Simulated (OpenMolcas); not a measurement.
**Pr³⁺: multiconfigurational calculation**

- system: Pr³⁺, among 7 point charges of −1 e at 3.09 Å, pentagonal bipyramid (D5h), axial distortion 0.94, whose field is part of the energies.
- method: state-averaged CASSCF, active space 2 electrons in the shell 4f, basis ANO-RCC-VDZP, DKH2 scalar Hamiltonian, spin-orbit coupling by RASSI with atomic mean-field integrals (OpenMolcas)

**The program's output (extracts)**
```
--- SEWARD ---
Basis set label: PR.ANO-RCC...7S6P4D2F1G.

      Electronic valence basis set:
      ------------------
      Associated Effective Charge  59.000000 au
      Associated Actual Charge     59.000000 au
      Nuclear Model: Point charge

      Shell  nPrim  nBasis  Cartesian Spherical Contaminant
         s      25       7        X
         p      22       6        X
         d      15       4                 X
         f      11       2                 X
         g       4       1                 X
                  Relativistic Douglas-Kroll-Hess integrals:
                    - DKH order of Hamiltonian: 2
                    - DKH order of Properties : 0
                  Atomic mean-field integrals
--- RASSCF ---
Wave function specifications:
      -----------------------------

      Number of closed shell electrons          54
      Number of electrons in active shells       2
      Max number of holes in RAS1 space          0
      Max nr of electrons in RAS3 space          0
      Number of inactive orbitals               27
      Number of active orbitals                  7
      Number of secondary orbitals              34
      Spin quantum number                      1.0
      State symmetry                             1
Orbital specifications:
      -----------------------

      Symmetry species                           1
                                                 a
      Frozen orbitals                            0
      Inactive orbitals                         27
      Active orbitals                            7
      RAS1 orbitals                              0
      RAS2 orbitals                              7
      RAS3 orbitals                              0
      Secondary orbitals                        34
      Deleted orbitals                           0
      Number of basis functions                 68
      Number of CSFs                            21
      Number of root(s) required                21
      Iter CI   SX   CI       RASSCF       Energy    max ROT     max BLB   max BLB  Level Ln srch  Step   QN
          iter iter root      energy       change     param      element    value   shift minimum  type update
 Nr of preliminary CI iterations:   1
      Total energies have been shifted. Add                -9000.00 au
        1   1    6    0  -232.06328716    0.00E+00  -7.39E-02   25  40 1 -1.75E-01*  0.41   0.00    SX    NO
        2   1    6    0  -232.11571121   -5.24E-02*  2.40E-02   22  51 1  5.14E-02*  0.57   0.00    SX    NO
        3   1    5    0  -232.11947700   -3.77E-03* -3.45E-03   25  37 1  1.37E-02*  0.53   0.00    SX    NO
        4   1    5    0  -232.11977238   -2.95E-04* -1.75E-03   25  37 1  3.62E-03*  0.54   0.00    SX    NO
        5   1    4    0  -232.11980223   -2.98E-05*  6.21E-04   25  37 1  1.73E-03*  0.54   1.16    QN   YES
        6   1    4    0  -232.11980628   -4.05E-06* -5.97E-05   27  39 1  1.58E-04*  0.54   1.09    QN   YES
        7   1    4    0  -232.11980633   -5.06E-08*  1.96E-05   27  31 1  5.08E-05   0.54   1.11    QN   YES
        8   1    3    0  -232.11980634   -3.47E-09  -1.49E-05   27  31 1  2.38E-05   0.54   1.60    QN   YES
      Convergence after  8 iterations
        9   1    3    0  -232.11980634   -9.11E-10  -1.49E-05   27  31 1  3.46E-06   0.54   1.60    QN   YES
      Natural orbitals and occupation numbers for root  1
      sym 1:   0.024388   0.388134   0.587477  -0.000000   0.587477   0.388134   0.024388
      Natural orbitals and occupation numbers for root  2
      sym 1:   0.382703   0.593531   0.382703   0.023766   0.593531   0.000000   0.023766
      Natural orbitals and occupation numbers for root  3
      sym 1:   0.023766   0.593532   0.593532   0.382702  -0.000000   0.023766   0.382702
::    RASSCF root number  1 Total energy:  -9232.14739314
::    RASSCF root number  2 Total energy:  -9232.14729315
::    RASSCF root number  3 Total energy:  -9232.14729315
::    RASSCF root number  4 Total energy:  -9232.14719721
::    RASSCF root number  5 Total energy:  -9232.14719720
::    RASSCF root number  6 Total energy:  -9232.14705133
::    RASSCF root number  7 Total energy:  -9232.14705133
::    RASSCF root number  8 Total energy:  -9232.14682138
::    RASSCF root number  9 Total energy:  -9232.14682138
::    RASSCF root number 10 Total energy:  -9232.14679202
::    RASSCF root number 11 Total energy:  -9232.14679202
::    RASSCF root number 12 Total energy:  -9232.11997340
::    RASSCF root number 13 Total energy:  -9232.11991114
::    RASSCF root number 14 Total energy:  -9232.11991114
::    RASSCF root number 15 Total energy:  -9232.11981562
::    RASSCF root number 16 Total energy:  -9232.11981562
::    RASSCF root number 17 Total energy:  -9232.11960096
::    RASSCF root number 18 Total energy:  -9232.11960096
::    RASSCF root number 19 Total energy:  -9232.01993855
::    RASSCF root number 20 Total energy:  -9232.01993855
::    RASSCF root number 21 Total energy:  -9232.01972383
--- RASSCF ---
Wave function specifications:
      -----------------------------

      Number of closed shell electrons          54
      Number of electrons in active shells       2
      Max number of holes in RAS1 space          0
      Max nr of electrons in RAS3 space          0
      Number of inactive orbitals               27
      Number of active orbitals                  7
      Number of secondary orbitals              34
      Spin quantum number                      0.0
      State symmetry                             1
Orbital specifications:
      -----------------------

      Symmetry species                           1
                                                 a
      Frozen orbitals                            0
      Inactive orbitals                         27
      Active orbitals                            7
      RAS1 orbitals                              0
      RAS2 orbitals                              7
      RAS3 orbitals                              0
      Secondary orbitals                        34
      Deleted orbitals                           0
      Number of basis functions                 68
      Number of CSFs                            28
      Number of root(s) required                28
      Iter CI   SX   CI       RASSCF       Energy    max ROT     max BLB   max BLB  Level Ln srch  Step   QN
          iter iter root      energy       change     param      element    value   shift minimum  type update
 Nr of preliminary CI iterations:   1
        1   1    0    0 -9232.05571874    0.00E+00   0.00E+00   30  55 1 -4.97E-03*  0.00   0.00    SX    NO
      Natural orbitals and occupation numbers for root  1
      sym 1:   0.116423   0.641192   0.013316   0.458138   0.116423   0.641192   0.013316
      Natural orbitals and occupation numbers for root  2
      sym 1:   0.462221   0.462221   0.268890   0.000000   0.268888   0.268890   0.268889
      Natural orbitals and occupation numbers for root  3
      sym 1:   0.462221   0.462221   0.268890  -0.000000   0.268890   0.268888   0.268889
::    RASSCF root number  1 Total energy:  -9232.11627479
::    RASSCF root number  2 Total energy:  -9232.11617951
::    RASSCF root number  3 Total energy:  -9232.11617951
::    RASSCF root number  4 Total energy:  -9232.11616710
::    RASSCF root number  5 Total energy:  -9232.11616710
::    RASSCF root number  6 Total energy:  -9232.11590615
::    RASSCF root number  7 Total energy:  -9232.11590615
::    RASSCF root number  8 Total energy:  -9232.11571626
::    RASSCF root number  9 Total energy:  -9232.11571626
::    RASSCF root number 10 Total energy:  -9232.05125578
::    RASSCF root number 11 Total energy:  -9232.05125578
::    RASSCF root number 12 Total energy:  -9232.05095700
::    RASSCF root number 13 Total energy:  -9232.05095700
::    RASSCF root number 14 Total energy:  -9232.05047291
::    RASSCF root number 15 Total energy:  -9232.03097474
::    RASSCF root number 16 Total energy:  -9232.03097474
::    RASSCF root number 17 Total energy:  -9232.03087397
::    RASSCF root number 18 Total energy:  -9232.03087397
::    RASSCF root number 19 Total energy:  -9232.03074732
::    RASSCF root number 20 Total energy:  -9232.03074715
::    RASSCF root number 21 Total energy:  -9232.03064439
::    RASSCF root number 22 Total energy:  -9232.03064439
::    RASSCF root number 23 Total energy:  -9232.03043715
::    RASSCF root number 24 Total energy:  -9232.03043714
::    RASSCF root number 25 Total energy:  -9232.03035513
::    RASSCF root number 26 Total energy:  -9232.02992497
::    RASSCF root number 27 Total energy:  -9232.02992497
::    RASSCF root number 28 Total energy:  -9231.86345340
--- RASSI ---
SPIN-FREE ENERGIES:
  (Shifted by EMIN (a.u.) =      -9232.1473931366)

 SF State       Relative EMIN(au)   Rel lowest level(eV)    D:o, cm**(-1)      L_eff

     1             0.0000000000        0.0000000000              0.0000         5.0
     2             0.0000999840        0.0027207043             21.9440         5.0
     3             0.0000999860        0.0027207575             21.9444         5.0
     4             0.0001959296        0.0053315162             43.0016         5.0
     5             0.0001959380        0.0053317456             43.0034         5.0
     6             0.0003418067        0.0093010332             75.0179         5.0
     7             0.0003418067        0.0093010332             75.0179         5.0
     8             0.0005717572        0.0155583062            125.4862         5.0
     9             0.0005717572        0.0155583062            125.4862         5.0
    10             0.0006011148        0.0163571675            131.9295         5.0
    11             0.0006011148        0.0163571675            131.9295         5.0
    12             0.0274197336        0.7461289627           6017.9359         3.0
    13             0.0274819926        0.7478231143           6031.6002         3.0
    14             0.0274819926        0.7478231143           6031.6002         3.0
    15             0.0275775140        0.7504223858           6052.5647         3.0
    16             0.0275775140        0.7504223858           6052.5647         3.0
    17             0.0277921731        0.7562635567           6099.6769         3.0
    18             0.0277921731        0.7562635567           6099.6769         3.0
    22             0.0311183469        0.8467733571           6829.6877         4.0
    23             0.0312136285        0.8493661022           6850.5996         4.0
    24             0.0312136285        0.8493661022           6850.5996         4.0
    25             0.0312260368        0.8497037494           6853.3229         4.0
    26             0.0312260377        0.8497037732           6853.3231         4.0
    27             0.0314869886        0.8568046076           6910.5952         4.0
    28             0.0314869886        0.8568046076           6910.5952         4.0
    29             0.0316768755        0.8619716940           6952.2706         4.0
    30             0.0316768755        0.8619716940           6952.2706         4.0
    31             0.0961373553        2.6160307065          21099.7106         2.0
    32             0.0961373569        2.6160307500          21099.7110         2.0
    33             0.0964361407        2.6241610730          21165.2864         2.0
    34             0.0964361407        2.6241610730          21165.2864         2.0
    35             0.0969202290        2.6373337869          21271.5315         2.0
    36             0.1164184012        3.1679060807          25550.8857         6.0
    37             0.1164184012        3.1679060807          25550.8857         6.0
    38             0.1165191684        3.1706480958          25573.0015         6.0
    39             0.1165191684        3.1706480958          25573.0015         6.0
    40             0.1166458207        3.1740944814          25600.7985         6.0
    41             0.1166459820        3.1740988702          25600.8339         6.0
    42             0.1167487494        3.1768953147          25623.3887         6.0
    43             0.1167487494        3.1768953147          25623.3887         6.0
Eigenvalues of complex Hamiltonian:
   -----------------------------------
  (Shifted by EMIN (a.u.) =      -9232.1473931366)

 SO State       Relative EMIN(au)   Rel lowest level(eV)    D:o, cm**(-1)     J-value

     1            -0.0121868114        0.0000000000              0.0000         4.0
     2            -0.0120705483        0.0031636806             25.5168         3.9
     3            -0.0120705465        0.0031637297             25.5172         3.9
     4            -0.0119809865        0.0056007809             45.1733         1.6
     5            -0.0119809865        0.0056007809             45.1733         1.6
     6            -0.0118157204        0.0100978994             81.4451         3.5
     7            -0.0118157204        0.0100978995             81.4451         3.5
     8            -0.0116676212        0.0141278844            113.9491         2.9
     9            -0.0116676212        0.0141278844            113.9491         2.9
    10            -0.0017564957        0.2838233499           2289.1897         5.0
    11            -0.0016941391        0.2855201590           2302.8754         4.9
    12            -0.0016941373        0.2855202073           2302.8758         4.9
    13            -0.0015943287        0.2882361392           2324.7812         1.8
    14            -0.0015943215        0.2882363326           2324.7828         1.8
    15            -0.0015388928        0.2897446253           2336.9480         4.6
    16            -0.0015388928        0.2897446252           2336.9480         4.6
    17            -0.0013739431        0.2942331347           2373.1503         4.1
    18            -0.0013739431        0.2942331347           2373.1503         4.1
    19            -0.0013344952        0.2953065683           2381.8081         3.3
    20            -0.0013344952        0.2953065683           2381.8081         3.3
    21             0.0091444895        0.5804542685           4681.6794         6.0
    22             0.0092049664        0.5820999285           4694.9525         5.9
    23             0.0092049683        0.5820999800           4694.9530         5.9
    24             0.0092981098        0.5846344896           4715.3952         2.0
    25             0.0092981098        0.5846344896           4715.3952         2.0
    26             0.0093615447        0.5863606419           4729.3175         5.7
    27             0.0093615447        0.5863606418           4729.3175         5.7
    28             0.0095482850        0.5914421029           4770.3023         5.3
    29             0.0095482850        0.5914421029           4770.3023         5.3
    30             0.0096380852        0.5938856903           4790.0111         3.7
    31             0.0096380868        0.5938857341           4790.0115         3.7
    32             0.0096752854        0.5948979599           4798.1756         4.6
    33             0.0096752854        0.5948979599           4798.1756         4.6
    34             0.0190041300        0.8487487544           6845.6204         2.0
    35             0.0190447102        0.8498529978           6854.5267         1.0
    36             0.0190447102        0.8498529978           6854.5267         1.0
    37             0.0191328333        0.8522509493           6873.8675         1.8
    38             0.0191328336        0.8522509562           6873.8675         1.8
    39             0.0256018293        1.0282812991           8293.6480         4.0
    40             0.0256092761        1.0284839355           8295.2824         3.5
    41             0.0256092766        1.0284839500           8295.2825         3.5
Weights of the five most important spin-orbit-free states for each spin-orbit state.

 SO State  Total energy (au)           Spin-free states, spin, and weights
 -------------------------------------------------------------------------------------------------------
    1        -0.012187       1 1.0  0.4455    2 1.0  0.2643    3 1.0  0.2643   22 0.0  0.0253   12 1.0  0.0003
    2        -0.012071       2 1.0  0.4296    1 1.0  0.1835    7 1.0  0.1805    6 1.0  0.1805   25 0.0  0.0252
    3        -0.012071       3 1.0  0.4296    1 1.0  0.1835    6 1.0  0.1805    7 1.0  0.1805   26 0.0  0.0252
    4        -0.011981       4 1.0  0.4035    5 1.0  0.4035   10 1.0  0.1326   11 1.0  0.0179   24 0.0  0.0167
    5        -0.011981       4 1.0  0.4035    5 1.0  0.4035   11 1.0  0.1326   10 1.0  0.0179   23 0.0  0.0167
    6        -0.011816       7 1.0  0.3780    9 1.0  0.2415    8 1.0  0.2415    3 1.0  0.0565    2 1.0  0.0565
    7        -0.011816       6 1.0  0.3780    8 1.0  0.2415    9 1.0  0.2415    3 1.0  0.0565    2 1.0  0.0565
    8        -0.011668      11 1.0  0.3173   10 1.0  0.3173    9 1.0  0.1494    8 1.0  0.1349    6 1.0  0.0276
    9        -0.011668      10 1.0  0.3173   11 1.0  0.3173    8 1.0  0.1494    9 1.0  0.1349    7 1.0  0.0276
   10        -0.001756       2 1.0  0.5000    3 1.0  0.5000   15 1.0  0.0000   16 1.0  0.0000   19 1.0  0.0000
   11        -0.001694       1 1.0  0.5005    7 1.0  0.2357    6 1.0  0.2357    3 1.0  0.0281   26 0.0  0.0000
   12        -0.001694       1 1.0  0.5005    6 1.0  0.2357    7 1.0  0.2357    2 1.0  0.0281   25 0.0  0.0000
```

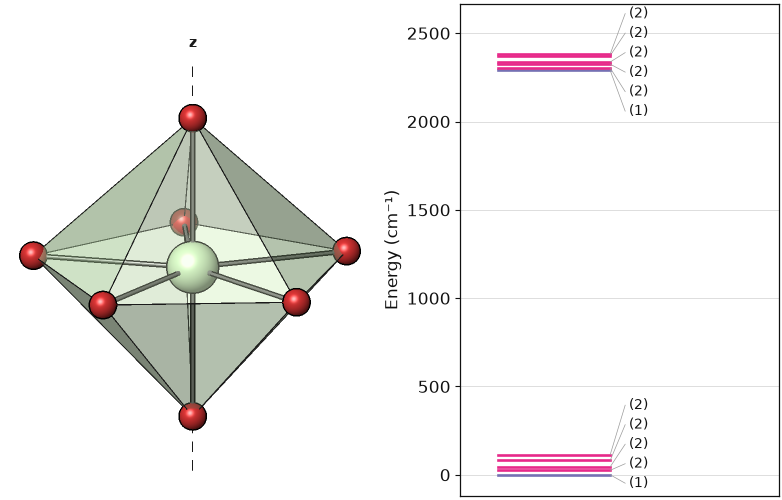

Figure 1. Pr³⁺ (4f²) among 7 point charges of −1 e at 3.09 Å, arranged as: pentagonal bipyramid (D5h), axial distortion 0.94, with its levels. Labels give the representation in O, Td, D4 or D3 as the site allows (double group for half-integer spin) where it could be assigned and, in brackets, the degeneracy; spin-free states, where drawn, share the zero of the spin-orbit levels. The ground level is non-degenerate, 97 % from states of spin multiplicity 3 (of the 28 states of multiplicity 1, 27 enter the spin-orbit step), effective J = 4.00, with |mJ| = 0 the largest share (100 %). The next level lies at 26 cm⁻¹. The lowest J multiplet spreads over 114 cm⁻¹.

**The input**
```
&GATEWAY
Coord
1

Pr 0.0 0.0 0.0
Basis=ANO-RCC-VDZP
Group=NoSym
NoMove
AngMom=0.0 0.0 0.0
AMFI
XField
7 Angstrom 0
3.090000 0.000000 0.000000 -1.000000
0.954863 2.938765 0.000000 -1.000000
-2.499863 1.816256 0.000000 -1.000000
-2.499863 -1.816256 0.000000 -1.000000
0.954863 -2.938765 0.000000 -1.000000
0.000000 0.000000 2.904600 -1.000000
0.000000 0.000000 -2.904600 -1.000000
&SEWARD
&RASSCF
FileOrb=start.orb
Symmetry=1
Spin=3
nActEl=2 0 0
Inactive=27
Ras2=7
CIRoot=21 21 1
SDav=21
CIMx=300
Iter=120 100
PrWF=0.3
OrbListing=Nothing
MaxOrb=0
>>> COPY $Project.JobIph JOB001
&RASSCF
FileOrb=start.orb
Symmetry=1
Spin=1
nActEl=2 0 0
Inactive=27
Ras2=7
CIRoot=28 28 1
SDav=28
CIMx=300
Iter=120 100
PrWF=0.3
OrbListing=Nothing
MaxOrb=0
CIOnly
>>> COPY $Project.JobIph JOB002
&RASSI
NrOfJobIphs=2 21 27
1 2 3 4 5 6 7 8 9 10 11 12 13 14 15 16 17 18 19 20 21
1 2 3 4 5 6 7 8 9 10 11 12 13 14 15 16 17 18 19 20 21 22 23 24 25 26 27
IphNames
JOB001
JOB002
EJob
SpinOrbit
DIPRint=1.0
SOCoupling=1000.0
Subsets=2
Property=9
'ANGMOM' 1 'ANGMOM' 2 'ANGMOM' 3 'MLTPL  1' 1 'MLTPL  1' 2 'MLTPL  1' 3
'AMFI' 1 'AMFI' 2 'AMFI' 3
SOProperty=3
'ANGMOM' 1 'ANGMOM' 2 'ANGMOM' 3
```

The file start.orb holds starting orbitals from an earlier step. A driver script formed the levels outside the program, from RASSI's spin-orbit matrix and the active-space energies, averaged over the components of each term or state.

Command:
```bash
OMP_NUM_THREADS=1 MOLCAS_MEM=2252 MOLCAS_PROJECT=a pymolcas a.inp > a.log  # once for each step of the input, in one work folder
```

**Summary**

- outcome: converged
- energy of the lowest spin-free term: −9232.14739 hartree
- energy of the lowest spin-orbit level: −9232.15958 hartree
- largest spread among components of a term: 0.0 cm⁻¹
- hardware: 1 thread of AMD EPYC (Zen 3), 128 GiB of memory available, shared host
- wall time: 22 s

**Remarks**

Without dynamic correlation the splittings between terms come out too large, often by 20 to 50 %. To bear in mind: point charges have no covalency.
